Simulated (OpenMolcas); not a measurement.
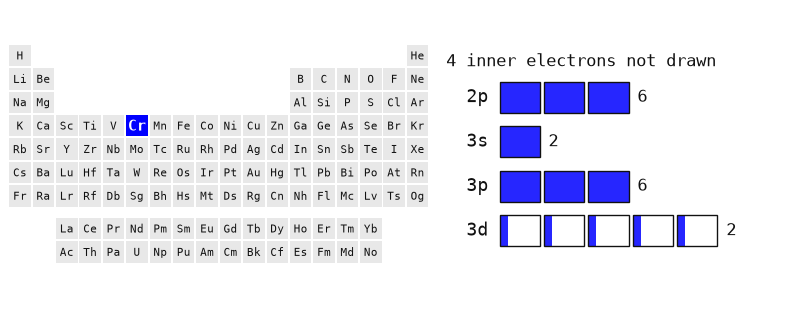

Fig. 1: Left, the place of chromium in the periodic table; right, the outer shells of the leading configuration of the lowest level: a box for each of the 2l + 1 orbitals, shaded by the share of the shell that is filled, with the electron count at the right.

**Multiconfigurational calculation, with input and output: Cr⁴⁺**

- system: Cr⁴⁺, among 6 point charges of −2 e at 1.87 Å, trigonal prism (D3h), axial distortion 1.16, whose field is part of the energies.
- method: state-averaged CASSCF, active space 2 electrons in the shell 3d, basis ANO-RCC-VTZP, DKH2 scalar Hamiltonian, spin-orbit coupling by RASSI with atomic mean-field integrals (OpenMolcas)

The input:
```
&GATEWAY
Coord
1

Cr 0.0 0.0 0.0
Basis=ANO-RCC-VTZP
Group=NoSym
NoMove
AngMom=0.0 0.0 0.0
AMFI
XField
6 Angstrom 0
1.567531 0.000000 1.019679 -2.000000
-0.783766 1.357522 1.019679 -2.000000
-0.783766 -1.357522 1.019679 -2.000000
1.567531 0.000000 -1.019679 -2.000000
-0.783766 1.357522 -1.019679 -2.000000
-0.783766 -1.357522 -1.019679 -2.000000
&SEWARD
&RASSCF
FileOrb=start.orb
Symmetry=1
Spin=3
nActEl=2 0 0
Inactive=9
Ras2=5
CIRoot=10 10 1
SDav=10
CIMx=300
Iter=120 100
PrWF=0.3
OrbListing=Nothing
MaxOrb=0
LevShft=1.5
>>> COPY $Project.JobIph JOB001
&RASSCF
FileOrb=start.orb
Symmetry=1
Spin=1
nActEl=2 0 0
Inactive=9
Ras2=5
CIRoot=15 15 1
SDav=15
CIMx=300
Iter=120 100
PrWF=0.3
OrbListing=Nothing
MaxOrb=0
>>> COPY $Project.JobIph JOB002
&RASSI
NrOfJobIphs=2 10 15
1 2 3 4 5 6 7 8 9 10
1 2 3 4 5 6 7 8 9 10 11 12 13 14 15
IphNames
JOB001
JOB002
EJob
SpinOrbit
DIPRint=1.0
SOCoupling=1000.0
Subsets=2
Property=9
'ANGMOM' 1 'ANGMOM' 2 'ANGMOM' 3 'MLTPL  1' 1 'MLTPL  1' 2 'MLTPL  1' 3
'AMFI' 1 'AMFI' 2 'AMFI' 3
SOProperty=3
'ANGMOM' 1 'ANGMOM' 2 'ANGMOM' 3
```

The file start.orb holds starting orbitals from an earlier step. A driver script formed the levels outside the program, from RASSI's spin-orbit matrix and the active-space energies, averaged over the components of each term or state.

Command:
```bash
OMP_NUM_THREADS=1 MOLCAS_MEM=1689 MOLCAS_PROJECT=a pymolcas a.inp > a.log  # once for each step of the input, in one work folder
```

Log (extracts):
```
--- SEWARD ---
Basis set label: CR.ANO-RCC...6S5P3D2F1G.

      Electronic valence basis set:
      ------------------
      Associated Effective Charge  24.000000 au
      Associated Actual Charge     24.000000 au
      Nuclear Model: Point charge

      Shell  nPrim  nBasis  Cartesian Spherical Contaminant
         s      21       6        X
         p      15       5        X
         d      10       3                 X
         f       6       2                 X
         g       4       1                 X
                  Relativistic Douglas-Kroll-Hess integrals:
                    - DKH order of Hamiltonian: 2
                    - DKH order of Properties : 0
                  Atomic mean-field integrals
--- RASSCF ---
Wave function specifications:
      -----------------------------

      Number of closed shell electrons          18
      Number of electrons in active shells       2
      Max number of holes in RAS1 space          0
      Max nr of electrons in RAS3 space          0
      Number of inactive orbitals                9
      Number of active orbitals                  5
      Number of secondary orbitals              45
      Spin quantum number                      1.0
      State symmetry                             1
Orbital specifications:
      -----------------------

      Symmetry species                           1
                                                 a
      Frozen orbitals                            0
      Inactive orbitals                          9
      Active orbitals                            5
      RAS1 orbitals                              0
      RAS2 orbitals                              5
      RAS3 orbitals                              0
      Secondary orbitals                        45
      Deleted orbitals                           0
      Number of basis functions                 59
      Number of CSFs                            10
      Number of root(s) required                10
      Iter CI   SX   CI       RASSCF       Energy    max ROT     max BLB   max BLB  Level Ln srch  Step   QN
          iter iter root      energy       change     param      element    value   shift minimum  type update
 Nr of preliminary CI iterations:   1
      Total energies have been shifted. Add                -1000.00 au
        1   1   11    0   -59.12005937    0.00E+00  -2.01E-01*   7  21 1 -5.99E-01*  0.93   0.00    SX    NO
        2   1   11    0   -59.53766463   -4.18E-01* -5.50E-02    6  17 1 -9.09E-02*  1.11   0.00    SX    NO
        3   1   10    0   -59.56306652   -2.54E-02* -2.15E-02    7  24 1 -2.62E-02*  1.13   0.00    SX    NO
        4   1   10    0   -59.56646413   -3.40E-03* -8.90E-03    7  24 1 -8.68E-03*  1.13   0.00    SX    NO
        5   1   10    0   -59.56696023   -4.96E-04* -5.56E-03    9  23 1  3.37E-03*  1.14   1.64    LS   YES
        6   1    9    0   -59.56704951   -8.93E-05* -8.67E-04    8  19 1 -1.03E-03*  1.14   1.03    QN   YES
        7   1    8    0   -59.56705370   -4.19E-06* -6.26E-04    9  20 1 -4.23E-04*  1.14   1.72    LS   YES
        8   1    8    0   -59.56705460   -8.97E-07*  1.38E-04    8  10 1 -1.14E-04*  1.14   1.00    QN   YES
        9   1    7    0   -59.56705473   -1.31E-07* -9.62E-05    6  16 1 -6.53E-05   1.14   1.39    QN   YES
       10   1    6    0   -59.56705475   -2.32E-08* -1.79E-05    7  18 1  2.10E-05   1.14   1.14    QN   YES
       11   1    5    0   -59.56705476   -1.10E-09  -4.19E-06    8  19 1  3.23E-06   1.14   1.18    QN   YES
      Convergence after 11 iterations
       12   1    5    0   -59.56705476   -6.80E-11  -4.19E-06    6  16 1  1.12E-06   1.14   1.18    QN   YES
      Natural orbitals and occupation numbers for root  1
      sym 1:   0.000000   0.000000   1.000000  -0.000000   1.000000
      Natural orbitals and occupation numbers for root  2
      sym 1:   1.000000   0.000000   1.000000   0.000000  -0.000000
      Natural orbitals and occupation numbers for root  3
      sym 1:   0.255636   0.744364   0.255636   0.744364   0.000000
::    RASSCF root number  1 Total energy:  -1059.60134040
::    RASSCF root number  2 Total energy:  -1059.60134040
::    RASSCF root number  3 Total energy:  -1059.59371410
::    RASSCF root number  4 Total energy:  -1059.59371410
::    RASSCF root number  5 Total energy:  -1059.58743334
::    RASSCF root number  6 Total energy:  -1059.58697979
::    RASSCF root number  7 Total energy:  -1059.58696399
::    RASSCF root number  8 Total energy:  -1059.50938504
::    RASSCF root number  9 Total energy:  -1059.50938499
::    RASSCF root number 10 Total energy:  -1059.50029140
--- RASSCF ---
Wave function specifications:
      -----------------------------

      Number of closed shell electrons          18
      Number of electrons in active shells       2
      Max number of holes in RAS1 space          0
      Max nr of electrons in RAS3 space          0
      Number of inactive orbitals                9
      Number of active orbitals                  5
      Number of secondary orbitals              45
      Spin quantum number                      0.0
      State symmetry                             1
Orbital specifications:
      -----------------------

      Symmetry species                           1
                                                 a
      Frozen orbitals                            0
      Inactive orbitals                          9
      Active orbitals                            5
      RAS1 orbitals                              0
      RAS2 orbitals                              5
      RAS3 orbitals                              0
      Secondary orbitals                        45
      Deleted orbitals                           0
      Number of basis functions                 59
      Number of CSFs                            15
      Number of root(s) required                15
      Iter CI   SX   CI       RASSCF       Energy    max ROT     max BLB   max BLB  Level Ln srch  Step   QN
          iter iter root      energy       change     param      element    value   shift minimum  type update
 Nr of preliminary CI iterations:   1
      Total energies have been shifted. Add                -1000.00 au
        1   1   17    0   -59.48290575    0.00E+00  -1.50E-02   10  27 1 -7.62E-03*  0.14   0.00    SX    NO
        2   1   16    0   -59.48342243   -5.17E-04* -1.29E-02    8  22 1 -7.46E-03*  0.13   0.00    SX    NO
        3   1   15    0   -59.48337723    4.52E-05*  4.29E-02   10  25 1 -1.81E-03*  0.13   0.00    SX    NO
        4   1   15    0   -59.48259904    7.78E-04* -1.30E-01*  10  25 1  5.95E-03*  0.13   0.00    SX    NO
        5   1   16    0   -59.47567305    6.93E-03* -1.12E-01*  10  25 1 -1.80E-02*  0.12   0.25    SX   YES
        6   1   16    0   -59.48326833   -7.60E-03*  2.17E-02   10  25 1  2.65E-03*  0.13   0.86    QN   YES
        7   1   16    0   -59.48333883   -7.05E-05*  5.78E-02   12  16 1  2.14E-03*  0.13   0.56    SX   YES
        8   1   16    0   -59.48244507    8.94E-04* -9.53E-02   12  16 1 -6.37E-03*  0.13   0.26    SX   YES
        9   1   16    0   -59.48209289    3.52E-04* -1.08E-01*  12  16 1  7.67E-03*  0.13   0.46    SX   YES
       10   1   16    0   -59.48196040    1.32E-04* -1.12E-01*  12  16 1 -8.25E-03*  0.13   0.49    SX   YES
        ...
       31   1   15    0   -59.48345772   -1.27E-03* -3.70E-03   12  29 1  1.73E-03*  0.13   0.95    QN   YES
       32   1   14    0   -59.48346996   -1.22E-05* -7.21E-04   12  29 1 -1.37E-04*  0.13   0.90    QN   YES
       33   1   12    0   -59.48347026   -2.96E-07* -2.54E-04   12  34 1  3.42E-05   0.13   0.91    QN   YES
       34   1   12    0   -59.48347025    8.88E-09   5.80E-04   14  17 1 -2.48E-05   0.13   0.36    SX   YES
      Convergence after 34 iterations
       35   1   12    0   -59.48347018    6.69E-08*  5.80E-04   14  17 1  5.68E-05   0.13   0.36    SX   YES
      Natural orbitals and occupation numbers for root  1
      sym 1:   0.029443   0.392799   1.155486   0.029475   0.392796
      Natural orbitals and occupation numbers for root  2
      sym 1:   0.000004   0.729532   0.726245   0.272123   0.272097
      Natural orbitals and occupation numbers for root  3
      sym 1:   0.728992   0.272113   0.726787   0.272107   0.000002
::    RASSCF root number  1 Total energy:  -1059.52774698
::    RASSCF root number  2 Total energy:  -1059.52434552
::    RASSCF root number  3 Total energy:  -1059.52434549
::    RASSCF root number  4 Total energy:  -1059.51838089
::    RASSCF root number  5 Total energy:  -1059.51838040
::    RASSCF root number  6 Total energy:  -1059.48737736
::    RASSCF root number  7 Total energy:  -1059.48737729
::    RASSCF root number  8 Total energy:  -1059.48731791
::    RASSCF root number  9 Total energy:  -1059.48071316
::    RASSCF root number 10 Total energy:  -1059.48071315
::    RASSCF root number 11 Total energy:  -1059.47522247
::    RASSCF root number 12 Total energy:  -1059.47506880
::    RASSCF root number 13 Total energy:  -1059.47424184
::    RASSCF root number 14 Total energy:  -1059.47424179
::    RASSCF root number 15 Total energy:  -1059.31657971
--- RASSI ---
SPIN-FREE ENERGIES:
  (Shifted by EMIN (a.u.) =      -1059.6013404028)

 SF State       Relative EMIN(au)   Rel lowest level(eV)    D:o, cm**(-1)      L_eff

     1             0.0000000000        0.0000000000              0.0000         3.0
     2             0.0000000017        0.0000000461              0.0004         3.0
     3             0.0076263042        0.2075223090           1673.7803         3.0
     4             0.0076263042        0.2075223090           1673.7803         3.0
     5             0.0139070605        0.3784303936           3052.2470         3.0
     6             0.0143606146        0.3907722295           3151.7906         3.0
     7             0.0143764126        0.3912021161           3155.2579         3.0
    11             0.0735934242        2.0025790919          16151.8897         2.3
    12             0.0769948862        2.0951375870          16898.4243         2.1
    13             0.0769949084        2.0951381912          16898.4291         2.1
    14             0.0829595101        2.2574432726          18207.5079         2.1
    15             0.0829600054        2.2574567512          18207.6166         2.1
     8             0.0919553631        2.5022329022          20181.8694         1.0
     9             0.0919554086        2.5022341403          20181.8794         1.0
    10             0.1010490078        2.7496835800          22177.6937         1.0
    16             0.1139630458        3.1010924561          25011.9975         3.9
    17             0.1139631111        3.1010942348          25012.0118         3.9
    18             0.1140224912        3.1027100489          25025.0442         3.8
    19             0.1206272388        3.2824343866          26474.6188         4.0
    20             0.1206272530        3.2824347740          26474.6219         4.0
    21             0.1261179312        3.4318437381          27679.6865         4.0
    22             0.1262715996        3.4360252676          27713.4128         4.0
    23             0.1270985624        3.4585280723          27894.9101         4.0
    24             0.1270986079        3.4585293114          27894.9201         4.0
    25             0.2847606932        7.7487332114          62497.7482         0.1
     Dipole printing threshold changed to   1.00000000E+00

++ Dipole transition strengths (spin-free states):
   -----------------------------------------------
     for osc. strength at least  1.00000000E+00

  ( Max oscillator strength is only    5.4416985064545198E-006 )
--
Eigenvalues of complex Hamiltonian:
   -----------------------------------
  (Shifted by EMIN (a.u.) =      -1059.6013404028)

 SO State       Relative EMIN(au)   Rel lowest level(eV)    D:o, cm**(-1)     J-value

     1            -0.0018070757        0.0000000000              0.0000         2.3
     2            -0.0018070751        0.0000000162              0.0001         2.3
     3            -0.0004671353        0.0364616353            294.0829         2.3
     4            -0.0004671336        0.0364616809            294.0833         2.3
     5             0.0013379059        0.0855793094            690.2437         2.4
     6             0.0013380678        0.0855837156            690.2792         2.4
     7             0.0059849594        0.2120320761           1710.1540         2.4
     8             0.0068894526        0.2366445894           1908.6673         3.0
     9             0.0074049522        0.2506720496           2021.8064         3.0
    10             0.0074049530        0.2506720709           2021.8066         3.0
    11             0.0086456274        0.2844325405           2294.1032         3.2
    12             0.0086456274        0.2844325422           2294.1032         3.2
    13             0.0122407882        0.3822618495           3083.1497         1.8
    14             0.0122407883        0.3822618528           3083.1498         1.8
    15             0.0143808829        0.4404967930           3552.8462         3.5
    16             0.0143808833        0.4404968049           3552.8463         3.5
    17             0.0144790844        0.4431689941           3574.3990         1.9
    18             0.0144947425        0.4435950703           3577.8355         1.9
    19             0.0147092271        0.4494314962           3624.9095         3.8
    20             0.0165664100        0.4999680171           4032.5140         1.6
    21             0.0165664100        0.4999680169           4032.5140         1.6
    22             0.0735207330        2.0497740986          16532.5431         2.3
    23             0.0768042598        2.1391234142          17253.1939         1.1
    24             0.0768042816        2.1391240068          17253.1987         1.1
    25             0.0826553867        2.2983406863          18537.3678         1.9
    26             0.0826558666        2.2983537457          18537.4731         1.9
    27             0.0911097183        2.5283947704          20392.8791         0.8
    28             0.0912182465        2.5313479741          20416.6983         1.0
    29             0.0921135318        2.5557099270          20613.1907         1.2
    30             0.0921135683        2.5557109202          20613.1987         1.2
    31             0.0929557738        2.5786284993          20798.0415         1.0
    32             0.0929557742        2.5786285112          20798.0416         1.0
    33             0.1012023832        2.8030301727          22607.9630         1.7
    34             0.1012402099        2.8040594907          22616.2650         1.4
    35             0.1012402126        2.8040595642          22616.2656         1.4
    36             0.1139984235        3.1512281674          25416.3692         3.8
    37             0.1139984889        3.1512299478          25416.3836         3.8
    38             0.1140857608        3.1536047382          25435.5376         3.8
    39             0.1206496029        3.3322159790          26876.1344         3.5
    40             0.1206496171        3.3322163667          26876.1375         3.5
    41             0.1261355472        3.4814961282          28080.1600         2.9
Weights of the five most important spin-orbit-free states for each spin-orbit state.

 SO State  Total energy (au)           Spin-free states, spin, and weights
 -------------------------------------------------------------------------------------------------------
    1        -0.001807       1 1.0  0.4837    2 1.0  0.4837    3 1.0  0.0312    4 1.0  0.0005    5 1.0  0.0005
    2        -0.001807       1 1.0  0.4837    2 1.0  0.4837    4 1.0  0.0312    3 1.0  0.0005    5 1.0  0.0005
    3        -0.000467       1 1.0  0.9560    4 1.0  0.0167    3 1.0  0.0167    6 1.0  0.0051    7 1.0  0.0051
    4        -0.000467       2 1.0  0.9560    3 1.0  0.0167    4 1.0  0.0167    6 1.0  0.0051    7 1.0  0.0051
    5         0.001338       2 1.0  0.4953    1 1.0  0.4953    6 1.0  0.0094   21 0.0  0.0001   24 0.0  0.0000
    6         0.001338       2 1.0  0.4953    1 1.0  0.4953    7 1.0  0.0094   22 0.0  0.0001   23 0.0  0.0000
    7         0.005985       4 1.0  0.4512    3 1.0  0.4512    5 1.0  0.0964   11 0.0  0.0011   18 0.0  0.0000
    8         0.006889       3 1.0  0.5000    4 1.0  0.5000    9 1.0  0.0000    8 1.0  0.0000    6 1.0  0.0000
    9         0.007405       4 1.0  0.8975    5 1.0  0.0696    1 1.0  0.0158    2 1.0  0.0158    3 1.0  0.0010
   10         0.007405       3 1.0  0.8975    5 1.0  0.0696    2 1.0  0.0158    1 1.0  0.0158    4 1.0  0.0010
   11         0.008646       3 1.0  0.4824    4 1.0  0.4824    2 1.0  0.0314    6 1.0  0.0019    7 1.0  0.0019
   12         0.008646       4 1.0  0.4824    3 1.0  0.4824    1 1.0  0.0314    6 1.0  0.0019    7 1.0  0.0019
```

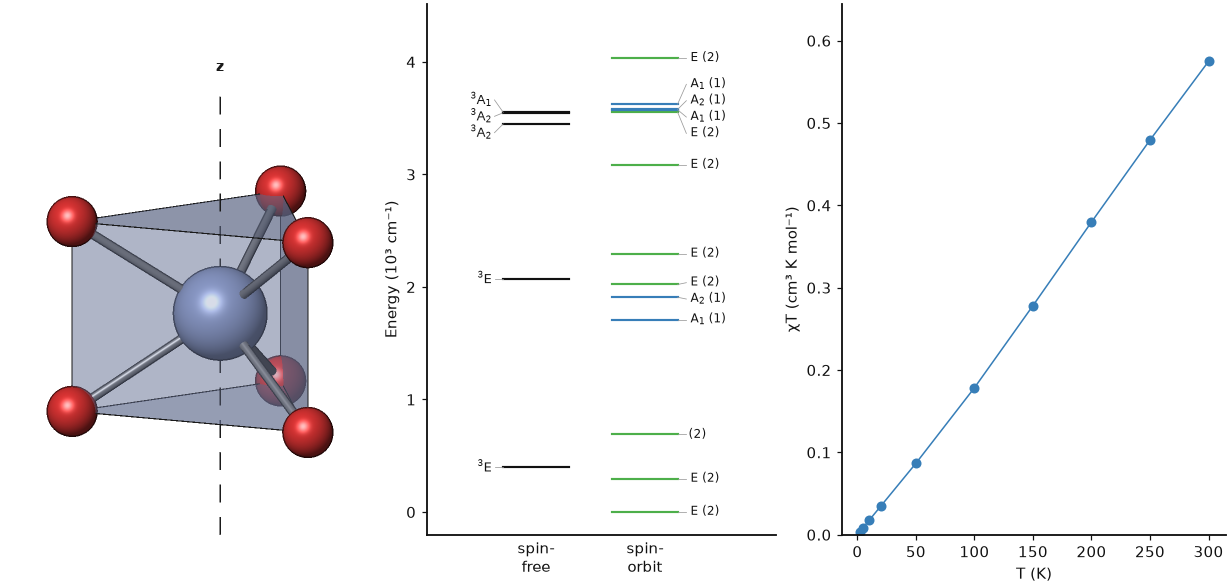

Fig. 2: Cr⁴⁺ (3d²) among 6 point charges of −2 e at 1.87 Å, arranged as: trigonal prism (D3h), axial distortion 1.16, with its levels and susceptibility. Labels give the representation in O, Td, D4 or D3 as the site allows (double group for half-integer spin) where it could be assigned and, in brackets, the degeneracy; spin-free states, where drawn, share the zero of the spin-orbit levels. Powder susceptibility by Van Vleck's formula. The ground level is E, doubly degenerate, 100 % from states of spin multiplicity 3. Its principal g values are all close to zero. The next level lies at 294 cm⁻¹ (E). The lowest spin-free state is ³E, from the free-ion F term; of the same spin there follow at 1,670 cm⁻¹ (³E), 3,050 cm⁻¹ (³A₂) and 3,150 cm⁻¹ (³A₂) above it. χT is close to 0 cm³ K mol⁻¹ at 2 K and 0.575 at 300 K, an effective moment of 2.14 μB.

Results in brief:

- outcome: converged
- energy of the lowest spin-free term: −1059.60134 hartree
- energy of the lowest spin-orbit level: −1059.60315 hartree
- largest spread among components of a term: 0.1 cm⁻¹
- hardware: 1 thread of Intel Xeon (Granite Rapids), 64 GiB of memory available, shared host
- wall time: 13 s

Remarks:

Without dynamic correlation the splittings between terms come out too large, often by 20 to 50 %. Limits: point charges lack covalency, field too small at true ligand charges.
